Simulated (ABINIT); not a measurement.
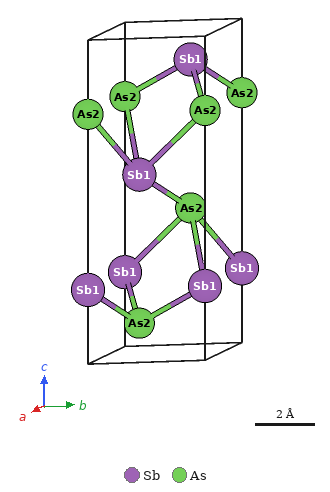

The input geometry (ball-and-stick view of the cell 3 times as large as that of the calculation, set on its symmetry axes, seen slightly off an axis; atoms are numbered from 1 in the order of the input). An atom can appear more than once, as a periodic image. Near neighbours in the periodic cell (some may lie outside the picture): Sb has 6 As at 2.73 to 3.30 Å; As has 6 Sb at 2.73 to 3.30 Å.

SbAs: positron calculation (part 1 of 2)

The run: positron calculation of SbAs (R3m, 2 atoms in the cell). Method and program: Kohn-Sham DFT of a periodic cell, LDA, JTH PAW LDA v2.0, no spin polarisation (ABINIT 10.8.3).

The structure derives from a Materials Project entry.

### Input
```
ndtset 2

pp_dirpath "./"
pseudos "Sb.LDA_PW-JTH.xml, As.LDA_PW-JTH.xml"

acell 3*1.0 Angstrom
rprim
     2.0327141219     1.1735880455     3.7165943000
    -2.0327141219     1.1735880455     3.7165943000
     0.0000000000    -2.3471760909     3.7165943000
ntypat 2
znucl 51 33
natom 2
typat 1 2
xred
   0.7709015900   0.7709015900   0.7709015900
   0.2291004100   0.2291004100   0.2291004100

ecut 13.0
pawecutdg 26.0

ixc 7

nstep 80

iomode 3
prteig 0
prtebands 0
prtwf 0

kptopt1 1
ngkpt1 6 6 6
nshiftk1 1
shiftk1 0.0 0.0 0.0
nband1 19
occopt1 3
tsmear1 0.00183747
tolvrs1 1.0e-10
prtden1 1

positron2 1
ixcpositron2 11
getden2 1
kptopt2 0
nkpt2 1
kpt2 0.0 0.0 0.0
nband2 1
occopt2 2
occ2 1.0
posocc2 1.0
toldfe2 1.0e-7
nline2 10
nnsclo2 2
optforces2 0
optstress2 0
prtden2 0
```

Launch command:
```bash
abinit run.abi > log 2>&1
```

### Log
```
.Version 10.8.3 of ABINIT
 DATASET    1 : space group R3 m (#160); Bravais hR (rhombohedral)
================================================================================
 Values of the parameters that define the memory need for DATASET  1.
     intxc =       0    ionmov =       0      iscf =      17    lmnmax =      18
     lnmax =       6     mgfft =      30  mpssoang =       3    mqgrid =    3001
     natom =       2  nloc_mem =       2    nspden =       1   nspinor =       1
    nsppol =       1      nsym =       6    n1xccc =       1    ntypat =       2
    occopt =       3   xclevel =       1
       mpw =         813          nfft =       27000          nkpt =          32
 PAW method is used; the additional fine FFT grid is defined by:
   mgfftf=        40    nfftf =     64000
================================================================================
================================================================================

 DATASET    2 : space group R3 m (#160); Bravais hR (rhombohedral)
================================================================================
 Values of the parameters that define the memory need for DATASET  2.
     intxc =       0    ionmov =       0      iscf =      17    lmnmax =      18
     lnmax =       6     mgfft =      30  mpssoang =       3    mqgrid =    3001
     natom =       2  nloc_mem =       2    nspden =       1   nspinor =       1
    nsppol =       1      nsym =       6    n1xccc =       1    ntypat =       2
    occopt =       2   xclevel =       1
       mpw =         405          nfft =       27000          nkpt =           1
 PAW method is used; the additional fine FFT grid is defined by:
   mgfftf=        40    nfftf =     64000
================================================================================
================================================================================

--------------------------------------------------------------------------------
------------- Echo of variables that govern the present computation ------------
--------------------------------------------------------------------------------
 -outvars: echo values of preprocessed input variables --------
            acell      1.8897261259E+00  1.8897261259E+00  1.8897261259E+00 Bohr
              amu      1.21753000E+02  7.49215900E+01
             ecut      1.30000000E+01 Hartree
           getden1          0
           getden2          1
              ixc           7
      ixcpositron1          1
      ixcpositron2         11
           jdtset        1    2
           kptopt1          1
           kptopt2          0
         kptrlatt        6    0    0      0    6    0      0    0    6
          kptrlen1     4.60952758E+01
          kptrlen2     3.00000000E+01
            natom           2
            nband1         19
            nband2          1
           ndtset           2
            ngfft          30      30      30
          ngfftdg          40      40      40
             nkpt1         32
             nkpt2          1
            nline1          4
            nline2         10
           nnsclo1          0
           nnsclo2          2
            nstep          80
             nsym           6
           ntypat           2
           occopt1          3
           occopt2          2
        optforces1          2
        optforces2          0
        optstress1          1
        optstress2          0
        pawecutdg      2.60000000E+01 Hartree
         positron1          0
         positron2          1
           prtden1          1
           prtden2          0
        prtebands           0
           prteig           0
            prtwf           0
            rprim      2.0327141219E+00  1.1735880455E+00  3.7165943000E+00
                      -2.0327141219E+00  1.1735880455E+00  3.7165943000E+00
                       0.0000000000E+00 -2.3471760909E+00  3.7165943000E+00
           shiftk1     0.00000000E+00  0.00000000E+00  0.00000000E+00
           shiftk2     5.00000000E-01  5.00000000E-01  5.00000000E-01
          spgroup         160
           toldfe1     0.00000000E+00 Hartree
           toldfe2     1.00000000E-07 Hartree
           tolvrs1     1.00000000E-10
           tolvrs2     0.00000000E+00
           tsmear1     1.83747000E-03 Hartree
           tsmear2     1.00000000E-02 Hartree
            typat      1  2
           useylm           1
           xangst     -2.4668644952E-17  7.7090427739E-11  8.5953853658E+00
                      -1.1591316517E-17  2.2910080807E-11  2.5544198338E+00
            xcart     -4.6616982857E-17  1.4567979536E-10  1.6242924288E+01
                      -2.1904413656E-17  4.3293778247E-11  4.8271538965E+00
             xred      7.7090159000E-01  7.7090159000E-01  7.7090159000E-01
                       2.2910041000E-01  2.2910041000E-01  2.2910041000E-01
            znucl       51.00000   33.00000

================================================================================

 chkinp: Checking input parameters for consistency, jdtset=   1.

 chkinp: Checking input parameters for consistency, jdtset=   2.

================================================================================
== DATASET  1 ==================================================================

--- !DatasetInfo
iteration_state: {dtset: 1, }
dimensions: {natom: 2, nkpt: 32, mband: 19, nsppol: 1, nspinor: 1, nspden: 1, mpw: 813, }
cutoff_energies: {ecut:  13.0, pawecutdg:  26.0, }
electrons: {nelect:   3.00000000E+01, charge:   0.00000000E+00, occopt:   3.00000000E+00, tsmear:   1.83747000E-03, }
meta: {optdriver: 0, ionmov: 0, optcell: 0, iscf: 17, paral_kgb: 0, }
...

 Exchange-correlation functional for the present dataset will be:
  LDA: Perdew-Wang 92 LSD fit to Ceperley-Alder data - ixc=7
  J.P.Perdew and Y.Wang, PRB 45, 13244 (1992)

 Real(R)+Recip(G) space primitive vectors, cartesian coordinates (Bohr,Bohr^-1):
 R(1)=  3.8412730  2.2177600  7.0233453  G(1)=  0.1301652  0.0751509  0.0474608
 R(2)= -3.8412730  2.2177600  7.0233453  G(2)= -0.1301652  0.0751509  0.0474608
 R(3)=  0.0000000 -4.4355200  7.0233453  G(3)=  0.0000000 -0.1503018  0.0474608
 Unit cell volume ucvol=  3.5899218E+02 bohr^3
 Angles (23,13,12)=  5.50881542E+01  5.50881542E+01  5.50881542E+01 degrees

 Coarse grid specifications (used for wave-functions):

 getcut: wavevector=  0.0000  0.0000  0.0000  ngfft=  30  30  30
         ecut(hartree)=     13.000   => boxcut(ratio)=   2.22699

 getcut : COMMENT -
  Note that boxcut > 2.2 ; recall that boxcut=Gcut(box)/Gcut(sphere) = 2
  is sufficient for exact treatment of convolution.
  Such a large boxcut is a waste : you could raise ecut
  e.g. ecut=   16.118355 Hartrees makes boxcut=2

 Fine grid specifications (used for densities):

 getcut: wavevector=  0.0000  0.0000  0.0000  ngfft=  40  40  40
         ecut(hartree)=     26.000   => boxcut(ratio)=   2.09901

--- Pseudopotential description ------------------------------------------------
- pspini: atom type   1  psp file is ./Sb.LDA_PW-JTH.xml
 Pseudopotential format is: paw10
 basis_size (lnmax)=  6 (lmn_size= 18), orbitals=   0   0   1   1   2   2
 Spheres core radius: rc_sph= 2.40089151
 Shapefunction is BESSEL type: shapef(r,l)=aa(1,l)*jl(q(1,l)*r)+aa(2,l)*jl(q(2,l)*r)
 Radius for shape functions =  2.00542650
 Compensation charge density is not taken into account in XC energy/potential

- pspini: atom type   2  psp file is ./As.LDA_PW-JTH.xml
 Pseudopotential format is: paw10
 basis_size (lnmax)=  6 (lmn_size= 18), orbitals=   0   0   1   1   2   2
 Spheres core radius: rc_sph= 2.10391912
 Shapefunction is BESSEL type: shapef(r,l)=aa(1,l)*jl(q(1,l)*r)+aa(2,l)*jl(q(2,l)*r)
 Radius for shape functions =  1.70360438
 Compensation charge density is not taken into account in XC energy/potential

   1.37376717E+03                                ecore*ucvol(ha*bohr**3)
--------------------------------------------------------------------------------

================================================================================

--- !BeginCycle
iteration_state: {dtset: 1, }
solver: {iscf: 17, nstep: 80, nline: 4, wfoptalg: 10, }
tolerances: {tolvrs: 1.00E-10, }
...

     iter   Etot(hartree)      deltaE(h)  residm     nres2
 ETOT  1  -196.32552467085    -1.963E+02 2.638E+00 6.281E-01
 ETOT  2  -196.92297920596    -5.975E-01 3.039E-02 1.561E-01
 ETOT  3  -196.92206640505     9.128E-04 4.964E-03 1.802E-02
 ETOT  4  -196.92202140017     4.500E-05 3.916E-03 1.946E-03
 ETOT  5  -196.92202091325     4.869E-07 2.266E-04 2.124E-04
 ETOT  6  -196.92202079909     1.142E-07 1.583E-04 2.811E-05
 ETOT  7  -196.92202094454    -1.455E-07 1.071E-04 1.761E-06
 ETOT  8  -196.92202094015     4.391E-09 2.760E-05 1.799E-07
 ETOT  9  -196.92202094101    -8.529E-10 4.017E-05 4.750E-09
 ETOT 10  -196.92202094101    -5.627E-12 9.818E-06 5.618E-10
 ETOT 11  -196.92202094101    -2.444E-12 1.502E-05 4.136E-11

 At SCF step   11       nres2   =  4.14E-11 < tolvrs=  1.00E-10 =>converged.

 Cartesian components of stress tensor (hartree/bohr^3)
  sigma(1 1)=  1.14000297E-04  sigma(3 2)= -9.66266360E-14
  sigma(2 2)=  1.14000297E-04  sigma(3 1)=  0.00000000E+00
  sigma(3 3)=  1.40943609E-04  sigma(2 1)=  0.00000000E+00

--- !ResultsGS
iteration_state: {dtset: 1, }
comment   : Summary of ground state results
lattice_vectors:
- [  3.8412730,   2.2177600,   7.0233453, ]
- [ -3.8412730,   2.2177600,   7.0233453, ]
- [  0.0000000,  -4.4355200,   7.0233453, ]
lattice_lengths: [   8.30670,    8.30670,    8.30670, ]
lattice_angles: [ 55.088,  55.088,  55.088, ] # degrees, (23, 13, 12)
lattice_volume:   3.5899218E+02
convergence: {deltae: -2.444E-12, res2:  4.136E-11, residm:  1.502E-05, diffor: null, }
etotal    :  -1.96922021E+02
entropy   :   0.00000000E+00
fermie    :   2.26026820E-01
cartesian_stress_tensor: # hartree/bohr^3
- [  1.14000297E-04,   0.00000000E+00,   0.00000000E+00, ]
- [  0.00000000E+00,   1.14000297E-04,  -9.66266360E-14, ]
- [  0.00000000E+00,  -9.66266360E-14,   1.40943609E-04, ]
pressure_GPa:  -3.6182E+00
xred      :
- [  7.7090E-01,   7.7090E-01,   7.7090E-01, Sb]
- [  2.2910E-01,   2.2910E-01,   2.2910E-01, As]
cartesian_forces: # hartree/bohr
- [  1.45440433E-19,   4.30515701E-20,   8.93238411E-04, ]
- [ -1.45440433E-19,  -4.30515701E-20,  -8.93238411E-04, ]
force_length_stats: {min:   8.93238411E-04, max:   8.93238411E-04, mean:   8.93238411E-04, }
...

 Integrated electronic density in atomic spheres:
 ------------------------------------------------
 Atom  Sphere_radius  Integrated_density
    1        2.40089         12.41784871
    2        2.10392         12.60781441

================================================================================

 ----iterations are completed or convergence reached----

 Mean square residual over all n,k,spin=   40.662E-09; max=  15.016E-06
 reduced coordinates (array xred) for    2 atoms
       0.770901590000      0.770901590000      0.770901590000
       0.229100410000      0.229100410000      0.229100410000
 rms dE/dt=  6.2792E-03; max dE/dt=  6.0060E-03; dE/dt below (all hartree)
    1      -0.006541011437     -0.006541011437     -0.006541011437
    2       0.006006032236      0.006006032236      0.006006032236
```
